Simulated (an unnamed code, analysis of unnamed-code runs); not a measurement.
# Li6MgBr8 (Fm-3m): V_Br (site 2), q = +1

How does the lattice of Li6MgBr8 (Fm-3m) respond to V_Br (site 2) at charge +1, and which states lie at the filling edge? The model is a cell of 60 host atoms with 1 Br taken out.

Calculated with the unnamed code; plane-wave PAW DFT, PBEsol; relaxation and single points of a defect supercell at fixed charge in a uniform background.

## 1. Starting point

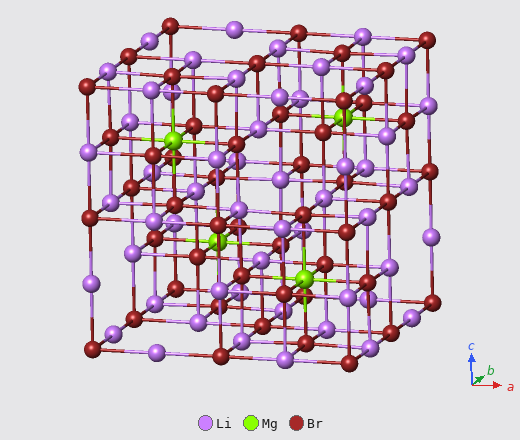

Start, viewed slightly off an axis; lithium purple, magnesium green, bromine red. Some periodic images of atoms are drawn too.

The cell holds 59 atoms: 24 Li, 4 Mg and 31 Br. Cell: a = 10.847 Å, b = 10.847 Å, c = 10.847 Å, α = 90.0°, β = 90.0°, γ = 90.0°. It derives from Li6MgBr8 (space group Fm-3m). Nearest the centre at fractional (0.250, 0.250, 0.750): Li21 at 2.71 Å, Li2 at 2.71 Å, Li13 at 2.71 Å, Li7 at 2.71 Å, Li17 at 2.71 Å, Li9 at 2.71 Å, Br54 at 3.84 Å, Br53 at 3.84 Å. The cell carries charge +1.

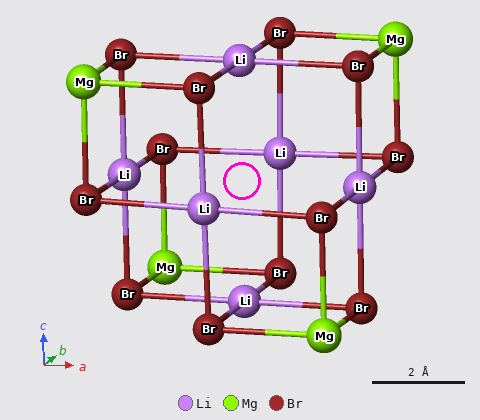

The atoms within 5 Å of the centre. A ring marks the centre wherever it is empty.

The host's dielectric constants go in as inputs: 3.52 for the electrons alone, 11.03 with the ions, from a response run on this crystal (DFPT, PBEsol) at that run's own cell.

The cell's shortest repeat is 10.8 Å.

## 2. Relaxation, PBEsol

Random displacements of about 0.08 Å break the site symmetry at the start, so that the relaxation can reach a distorted minimum if there is one. Forces are taken at the zone centre alone. The cell holds 1 electron fewer than the neutral one, with a uniform background that keeps it neutral on the whole.

Contents of qp1.relax_smeared/input.yaml:

```yaml
crystal:
  lattice:
    - [10.84714592, 0.0, 0.0]
    - [0.0, 10.84714592, 0.0]
    - [0.0, 0.0, 10.84714592]
  atoms:
    - { symbol: Li, position: [0.25, 0.0, 0.25] }
    - { symbol: Li, position: [0.25, 0.5, 0.75] }
    - { symbol: Li, position: [0.75, 0.0, 0.75] }
    - { symbol: Li, position: [0.75, 0.5, 0.25] }
    - { symbol: Li, position: [0.0, 0.25, 0.25] }
    - { symbol: Li, position: [0.0, 0.75, 0.75] }
    - { symbol: Li, position: [0.5, 0.25, 0.75] }
    - { symbol: Li, position: [0.5, 0.75, 0.25] }
    - { symbol: Li, position: [0.0, 0.25, 0.75] }
    - { symbol: Li, position: [0.0, 0.75, 0.25] }
    - { symbol: Li, position: [0.5, 0.25, 0.25] }
    - { symbol: Li, position: [0.5, 0.75, 0.75] }
    - { symbol: Li, position: [0.25, 0.0, 0.75] }
    - { symbol: Li, position: [0.25, 0.5, 0.25] }
    - { symbol: Li, position: [0.75, 0.0, 0.25] }
    - { symbol: Li, position: [0.75, 0.5, 0.75] }
    - { symbol: Li, position: [0.25, 0.25, 0.0] }
    - { symbol: Li, position: [0.25, 0.75, 0.5] }
    - { symbol: Li, position: [0.75, 0.25, 0.5] }
    - { symbol: Li, position: [0.75, 0.75, 0.0] }
    - { symbol: Li, position: [0.25, 0.25, 0.5] }
    - { symbol: Li, position: [0.25, 0.75, 0.0] }
    - { symbol: Li, position: [0.75, 0.25, 0.0] }
    - { symbol: Li, position: [0.75, 0.75, 0.5] }
    - { symbol: Mg, position: [0.0, 0.0, 0.0] }
    - { symbol: Mg, position: [0.0, 0.5, 0.5] }
    - { symbol: Mg, position: [0.5, 0.0, 0.5] }
    - { symbol: Mg, position: [0.5, 0.5, 0.0] }
    - { symbol: Br, position: [0.25, 0.25, 0.25] }
    - { symbol: Br, position: [0.25, 0.75, 0.75] }
    - { symbol: Br, position: [0.75, 0.25, 0.75] }
    - { symbol: Br, position: [0.75, 0.75, 0.25] }
    - { symbol: Br, position: [0.25, 0.25, 0.75] }
    - { symbol: Br, position: [0.25, 0.75, 0.25] }
    - { symbol: Br, position: [0.75, 0.25, 0.25] }
    - { symbol: Br, position: [0.75, 0.75, 0.75] }
    - { symbol: Br, position: [0.0, 0.24494824, 0.0] }
    - { symbol: Br, position: [0.0, 0.74494824, 0.5] }
    - { symbol: Br, position: [0.5, 0.24494824, 0.5] }
    - { symbol: Br, position: [0.5, 0.74494824, 0.0] }
    - { symbol: Br, position: [0.25505176, 0.0, 0.5] }
    - { symbol: Br, position: [0.25505176, 0.5, 0.0] }
    - { symbol: Br, position: [0.75505176, 0.0, 0.0] }
    - { symbol: Br, position: [0.75505176, 0.5, 0.5] }
    - { symbol: Br, position: [0.24494824, 0.0, 0.0] }
    - { symbol: Br, position: [0.24494824, 0.5, 0.5] }
    - { symbol: Br, position: [0.74494824, 0.0, 0.5] }
    - { symbol: Br, position: [0.74494824, 0.5, 0.0] }
    - { symbol: Br, position: [0.0, 0.0, 0.75505176] }
    - { symbol: Br, position: [0.0, 0.5, 0.25505176] }
    - { symbol: Br, position: [0.5, 0.0, 0.25505176] }
    - { symbol: Br, position: [0.5, 0.5, 0.75505176] }
    - { symbol: Br, position: [0.0, 0.0, 0.24494824] }
    - { symbol: Br, position: [0.0, 0.5, 0.74494824] }
    - { symbol: Br, position: [0.5, 0.0, 0.74494824] }
    - { symbol: Br, position: [0.5, 0.5, 0.24494824] }
    - { symbol: Br, position: [0.0, 0.25505176, 0.5] }
    - { symbol: Br, position: [0.0, 0.75505176, 0.0] }
    - { symbol: Br, position: [0.5, 0.25505176, 0.0] }
    - { symbol: Br, position: [0.5, 0.75505176, 0.5] }
  supercell: [1, 1, 1]
  defects: [{ vacancy: 32 }]
total_charge: 1
basis:
  ecutwfc: 280
  xc_grid: 2
hamiltonian:
  xc: pbesol
kpoints:
  mp_grid: { grid: [1, 1, 1] }
scf:
  occupations: { method: fermi_dirac, width: 0.01 }
  max_iter: 80
output:
  forces: true
  charged_corrections: { epsilon: 3.52, static_epsilon: 11.03 }
relax:
  f_tol: 0.01
  max_steps: 80
  random_displacement: { amplitude: 0.08, seed: 7 }
checkpoint:
  write: "../qp1.relax_smeared.run"
  compress: false
  write_wavefunctions: true
  write_every: 100000
```

Launch:

```sh
$ dft run input.yaml --threads 4 --pin off --max-ram 7536MiB --backend cpu --events-out ev --progress --plain --runs-dir out
```

Numbers of over 12 decimals in the logs are rounded to 6 here.

Log:

```text
[... repeated set-up lines and file paths are left out, and long positions are rounded to six places ...]
Warning: basis.ecutwfc = 280 eV is below the records' recommended 420 eV, and the density's cutoff is lower with it unless basis.ecutrho_ratio is high enough to keep the records' density cutoff: compare with a run at a higher cutoff
Engine: dft, x86_64-unknown-linux-gnu
Pseudopotentials: kind: paw
Pseudopotential: Li, paw, valence charge 3, recommended cutoff 420 eV (normal), Li.paw
Pseudopotential: Mg, paw, valence charge 10, recommended cutoff 420 eV (normal), Mg.paw
Pseudopotential: Br, paw, valence charge 7, recommended cutoff 420 eV (normal), Br.paw
Functional definition: PBEsol
  exchange = pbesol_x
  correlation = pbesol_c
Crystal: 59 atoms, lattice volume = 1276.281 Å³
Basis set: ecut = 280 eV, 13613 PW (Γ), exchange–correlation on 120×120×120 points (8 copies of the dense FFT grid, shifted against one another)
Bands: 223, of which v1, the nominal top of the filled ones, is band 164 counted from 1 (163 counted from 0)
Symmetry: 1 space group operations
k-points: 1
Non-local potential: Li, projectors of the file, l = 0: 3, l = 1: 2, l = 2: 1
Non-local potential: Mg, projectors of the file, l = 0: 3, l = 1: 2, l = 2: 1
Non-local potential: Br, projectors of the file, l = 0: 2, l = 1: 2, l = 2: 2
PAW form: soft (Blöchl's): semilocal exchange-correlation on the pseudo side does not see the compensation charge
PAW frozen core: Mg, regenerated for the run's functional, and the local potential with it (the file was generated under x = pbe(κ = 0.804, μ = 0.219515), c = pbe(β = 0.066725))
PAW frozen core: Br, regenerated for the run's functional, and the local potential with it (the file was generated under x = pbe(κ = 0.804, μ = 0.219515), c = pbe(β = 0.066725))
PAW one-centre angular grid: Li, 110 points (default); XC on 64 Gauss nodes
PAW one-centre angular grid: Mg, 110 points (default); XC on 64 Gauss nodes
PAW one-centre angular grid: Br, 110 points (default); XC on 64 Gauss nodes
Initial density: superposition of atomic densities (neutral atoms scaled as one to the charged cell's electrons: chi_scale 0, normalization atom), corrected by the library's trained network
Initial wavefunctions: pseudopotential atomic-orbital guess
Functional: x = pbesol(κ = 0.804, μ = 0.123457), c = pbesol(β = 0.046)
SCF iter   1: F=—  HF=-97442.190733 eV  |F-HF|=—  |Δ(HF+E_count)|=         —  Δρ=2.24e-3  dr2=2.70e-1  ethr=1.77e-3  ⟨swp⟩=7.0  Hψ=1059  notcnv=0  defer=46
preconditioner: auto → Resta (q_TF=auto, 2.175 Å⁻¹)  ε∞=2.9  [insulator: Δε(μ)=3.268 eV  Ē_g=11.772 eV  σ=0.010 eV  W_gap=1.00  n_scr=250 (ndim 8)  ℏωp=16.4 eV  f_vac=0.015  D(μ)=0.00/eV (n_scr^D=0)  ε∞_Penn≈2.9]
SCF iter   2: F=—  HF=-97442.126982 eV  |F-HF|=—  |Δ(HF+E_count)|=   6.38e-2  Δρ=1.28e-3  dr2=7.34e-2  ethr=8.23e-5  ⟨swp⟩=3.0  Hψ=288  notcnv=0  defer=53
SCF iter   3: F=—  HF=-97442.117732 eV  |F-HF|=—  |Δ(HF+E_count)|=   9.25e-3  Δρ=3.83e-4  dr2=5.79e-3  ethr=2.24e-5  ⟨swp⟩=4.0  Hψ=275  notcnv=0  defer=53
SCF iter   4: F=—  HF=-97442.121967 eV  |F-HF|=—  |Δ(HF+E_count)|=   4.24e-3  Δρ=1.39e-4  dr2=8.30e-4  ethr=1.76e-6  ⟨swp⟩=3.0  Hψ=270  notcnv=0  defer=53
SCF iter   5: F=—  HF=-97442.126275 eV  |F-HF|=—  |Δ(HF+E_count)|=   4.31e-3  Δρ=5.44e-5  dr2=1.06e-4  ethr=2.53e-7  ⟨swp⟩=3.0  Hψ=394  notcnv=0  defer=53
SCF iter   6: F=—  HF=-97442.126508 eV  |F-HF|=—  |Δ(HF+E_count)|=   2.33e-4  Δρ=1.37e-5  dr2=5.18e-6  ethr=3.23e-8  ⟨swp⟩=3.0  Hψ=337  notcnv=0  defer=53
SCF iter   7: F=-97442.126526 eV  HF=-97442.126525 eV  |F-HF|=5.17e-7  |Δ(HF+E_count)|=   1.73e-5  Δρ=3.54e-6  dr2=3.15e-7  ethr=7.62e-10  ⟨swp⟩=5.0  Hψ=649  notcnv=0
SCF 1 converged in 7 iterations: F = -97442.126526 eV  dr2 = 3.15e-7
  greatest PAW one-centre occupation: 1.001 electrons in one spin orbital (limit 2), on the Mg atom at site 27 (counted from 0), in its partial waves of l = 1
relax step   1: F+E_penalty+E_count = -97442.12652594 eV  Δ(F+E_penalty+E_count) = +0.000e0 eV  max|allowed force component| = 6.718e-1 eV/Å  Δτ_max = 0.0000 Å  (7 SCF iters, dr2 threshold 2.50e-6 eV, accepted)
[... the SCF cycles and remarks between the steps are left out from here to the last step ...]
relax step   2: F+E_penalty+E_count = -97443.13517628 eV  Δ(F+E_penalty+E_count) = -1.009e0 eV  max|allowed force component| = 2.308e-1 eV/Å  Δτ_max = 0.1950 Å  (6 SCF iters, dr2 threshold 2.82e-5 eV, accepted)
relax step   3: F+E_penalty+E_count = -97443.26411149 eV  Δ(F+E_penalty+E_count) = -1.289e-1 eV  max|allowed force component| = 1.812e-2 eV/Å  Δτ_max = 0.1037 Å  (6 SCF iters, dr2 threshold 3.33e-6 eV, accepted)
SCF iter   1: F=—  HF=-97443.259585 eV  |F-HF|=—  |Δ(HF+E_count)|=         —  Δρ=7.17e-4  dr2=4.58e-3  ethr=1.05e-5  ⟨swp⟩=6.0  Hψ=598  notcnv=0  defer=53
SCF iter   2: F=—  HF=-97443.258757 eV  |F-HF|=—  |Δ(HF+E_count)|=   8.27e-4  Δρ=3.57e-4  dr2=1.02e-3  ethr=1.40e-6  ⟨swp⟩=2.0  Hψ=395  notcnv=0  defer=53
SCF iter   3: F=—  HF=-97443.258637 eV  |F-HF|=—  |Δ(HF+E_count)|=   1.20e-4  Δρ=3.26e-5  dr2=1.38e-5  ethr=3.10e-7  ⟨swp⟩=2.0  Hψ=335  notcnv=0  defer=53
SCF iter   4: F=—  HF=-97443.265478 eV  |F-HF|=—  |Δ(HF+E_count)|=   6.84e-3  Δρ=1.77e-5  dr2=3.75e-6  ethr=4.22e-9  ⟨swp⟩=2.0  Hψ=337  notcnv=0  defer=53
SCF iter   5: F=—  HF=-97443.265479 eV  |F-HF|=—  |Δ(HF+E_count)|=   7.70e-7  Δρ=4.26e-6  dr2=2.44e-7  ethr=1.14e-9  ⟨swp⟩=2.0  Hψ=334  notcnv=0  defer=53
SCF iter   6: F=-97443.265479 eV  HF=-97443.265479 eV  |F-HF|=9.46e-10  |Δ(HF+E_count)|=   1.30e-7  Δρ=8.48e-7  dr2=1.27e-8  ethr=3.05e-11  ⟨swp⟩=4.0  Hψ=681  notcnv=0
SCF 4 converged in 6 iterations: F = -97443.265479 eV  dr2 = 1.27e-8
relax step   4: F+E_penalty+E_count = -97443.26547927 eV  Δ(F+E_penalty+E_count) = -1.368e-3 eV  max|allowed force component| = 1.586e-3 eV/Å  Δτ_max = 0.0112 Å  (6 SCF iters, accepted)
NSCF: frozen V_eff on 1 k-points
the band table was solved once a step of the walk had ended and its energy, with any forces and stress, was formed, with the checks that follow a solve (1187 applications of the Hamiltonian). They found nothing against the state; [...]
SCF converged after 6 iterations
Free energy (F): -97443.265479 eV
Harris-Foulkes:  -97443.265479 eV  (|F-HF|=9.46e-10)
Internal energy: -97443.265479 eV  (E = F + TS)
E sigma→0 (E₀):  -97443.265479 eV
Fermi energy:    4.395845 eV
--- Per-component energies (eV) ---
  E_band       = -4017.316798
  E_kinetic    = 4975.524135
  E_local      = -17401.608846  (includes V_loc(G=0)·N_el)
  E_nonlocal   = 1781.081298
  E_hartree    = 5553.358093
  E_xc         = -8492.093247
  E_vxc        = -3718.582418  (∫ρ·V_xc dr)
  E_paw        = -69888.724031  (= ΣΔE_a)
  E_vpaw       = -760.473509  (= ΣTr[D̂ρ^β])
  E_aug_tail   = 0.023536  (compensation charges beyond the density's cutoff)
  E_ewald      = -13973.922247
  E_core_change = 3.095829  (= ΣΔE_core)
  E_smearing   = -0.000000  (= −TS)
  E_closure    = -0.000000  (closes the sum)
  E_deformation_potential = 10.546683  (in the stress; not in F)
  Σ components = -97443.265479   (vs F -97443.265479, Δ=0.00e0)
--- Forces (eV/Å), atoms counted from 1 ---
  atom   1  Li     0.00005046    -0.00006087     0.00074829
  atom   2  Li    -0.00015331    -0.00019730     0.00017416
  [... 4 atoms left out ...]
  atom   7  Li     0.00000898    -0.00021407    -0.00038841
  [... 1 atom left out ...]
  atom   9  Li     0.00061332    -0.00098714    -0.00085665
  [... 3 atoms left out ...]
  atom  13  Li     0.00041383    -0.00025833     0.00035540
  [... 3 atoms left out ...]
  atom  17  Li    -0.00072491     0.00048721    -0.00040595
  [... 3 atoms left out ...]
  atom  21  Li     0.00011748     0.00099989     0.00079263
  [... 22 atoms left out ...]
  atom  44  Br     0.00052445     0.00053866    -0.00066308
  [... 6 atoms left out ...]
  atom  51  Br    -0.00082179    -0.00044696    -0.00072835
  [... 1 atom left out ...]
  atom  53  Br     0.00083646    -0.00100623     0.00013698
  atom  54  Br    -0.00091997     0.00108067    -0.00015792
  [... 5 atoms left out ...]
  max |Σ_I F_I| component: 5.91e-4 eV/Å
--- Charged-cell corrections in eV (Makov–Payne, q = +1.000 e, ε = 11.030) ---
  F (periodic)     = -97443.265479  (uncorrected; the corrections below are reported, never added to it)
  E_corr1          = +0.170740  (monopole, q²α_M/2εL)
  F Makov-Payne    = -97443.094739  (F + E_corr1; no measured alignment; for a localised charge, not one spread in a band: unchecked)
  no potential alignment in this run, which stands beside a crystal: run the host's input off dft write-host-input, and read the two finished runs by dft place-levels (neither reads a slab, a wire or a sheet, whose cell leaves a vacuum)
--- Band table (eV) ---
  k-point 0: bands = ["-71.5099", "-71.5098", "-71.5097", "-71.5096", [... 215 left out ...] "10.7067", "10.7967", "10.7967", "10.9836"]
--- Relaxed structure (4 steps of the walk, 4 accepted, 0 SCFs on fresh bases) ---
  F+E_penalty+E_count = -97443.26547927 eV   max|allowed force component| = 1.586e-3 eV/Å
  atoms:
    - { symbol: Li, position: [0.250609, -0.003780, 0.249532] }
    - { symbol: Li, position: [0.250578, 0.520574, 0.749688] }
    [... 4 atoms left out ...]
    - { symbol: Li, position: [0.522210, 0.248937, 0.749769] }
    [... 1 atom left out ...]
    - { symbol: Li, position: [-0.021043, 0.249174, 0.749790] }
    [... 3 atoms left out ...]
    - { symbol: Li, position: [0.250518, -0.022644, 0.749601] }
    [... 3 atoms left out ...]
    - { symbol: Li, position: [0.250770, 0.248852, 0.021337] }
    [... 3 atoms left out ...]
    - { symbol: Li, position: [0.250565, 0.248797, 0.478072] }
    [... 22 atoms left out ...]
    - { symbol: Br, position: [0.247255, 0.004440, -0.005831] }
    [... 6 atoms left out ...]
    - { symbol: Br, position: [0.495125, 0.493456, 0.753021] }
    [... 1 atom left out ...]
    - { symbol: Br, position: [0.006019, 0.493602, 0.746340] }
    - { symbol: Br, position: [0.495118, 0.004382, 0.746343] }
    [... 5 atoms left out ...]
```

Run time: 8.7 s. Hardware: 4 threads of Intel Xeon Platinum 8488C (Sapphire Rapids), shared host; peak memory 0.86 GiB.

Step by step:

| step | energy less that of the first step (eV) | largest force component (eV/Å) |
| --- | --- | --- |
| 1 | 0.0000 | 0.6718 |
| 2 | -1.0087 | 0.2308 |
| 3 | -1.1376 | 0.0181 |
| 4 | -1.1390 | 0.0016 |

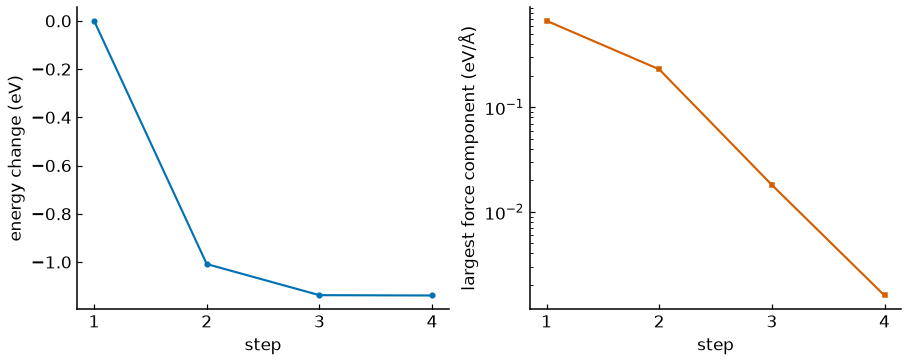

Energy and largest force along the relaxation.

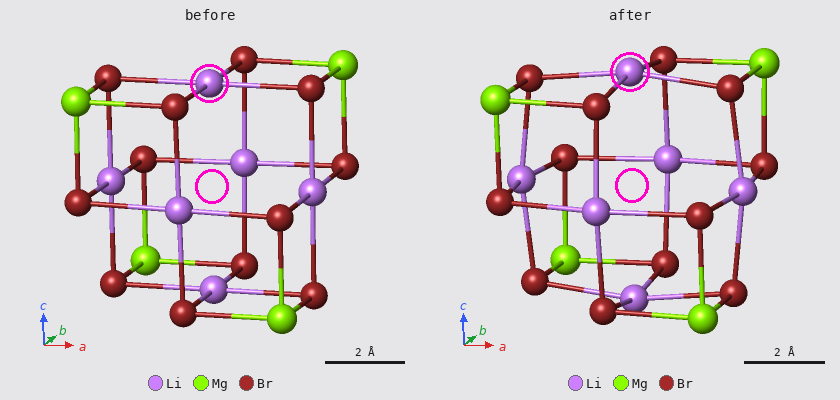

Before and after: the atoms that start within 5 Å of the centre. Li17, which moves most, is ringed if it is among them. A ring with no atom in it marks the empty centre.

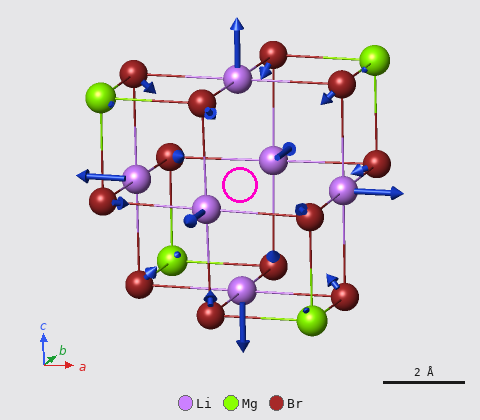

Displacements in the relaxation from the typed sites near the centre, exaggerated, the mean shift taken out; the longest in the cell stands for 0.24 Å. A ring marks the centre wherever it is empty.

The atoms that moved most (Å, from the sites as typed, ahead of the random displacement, the mean shift of all atoms taken out):

| atom | dx | dy | dz | length |
| --- | --- | --- | --- | --- |
| Li17 | 0.002 | -0.001 | 0.235 | 0.235 |
| Li9 | -0.235 | 0.002 | 0.001 | 0.235 |
| Li13 | -0.001 | -0.235 | -0.001 | 0.235 |
| Li7 | 0.234 | 0.000 | 0.001 | 0.234 |
| Li2 | 0.000 | 0.234 | 0.000 | 0.234 |
| Li21 | 0.000 | -0.002 | -0.234 | 0.234 |
| Br38 | -0.060 | 0.018 | 0.060 | 0.087 |
| Br41 | -0.018 | -0.061 | -0.060 | 0.087 |

The largest force component ends at 0.0016 eV/Å, within the tolerance of 0.01 eV/Å. The energy fell by 1.14 eV, counted from the randomly displaced start.

The atoms nearest to the centre after the run:

| atom | distance (Å) |
| --- | --- |
| Li2 | 2.935 |
| Li9 | 2.940 |
| Li17 | 2.943 |
| Li21 | 2.950 |
| Li7 | 2.953 |
| Li13 | 2.957 |
| Br41 | 3.740 |
| Br53 | 3.740 |
| Br36 | 3.744 |
| Br45 | 3.745 |
| Br51 | 3.748 |
| Br56 | 3.748 |
| Br48 | 3.754 |
| Br58 | 3.754 |
| Br44 | 3.756 |
| Br38 | 3.757 |

(Continued in part 2 of 2.)

[Logs are printed without paths, hosts, clocks, repeated set-up lines and the standing remarks that a program may print on its own settings, such as how far it seeks lower states.]

[Hosts, paths, dates, database ids (printed as entryN), source tags and the programs' standing remarks are cut or masked in the printed files.]

[A defect's name tells the site on which it was built; relaxed atoms can leave that site.]

[For some hosts the program warned that the k-mesh of the response run may be too coarse for force constants and the static dielectric constant; such warnings are not shown here.]
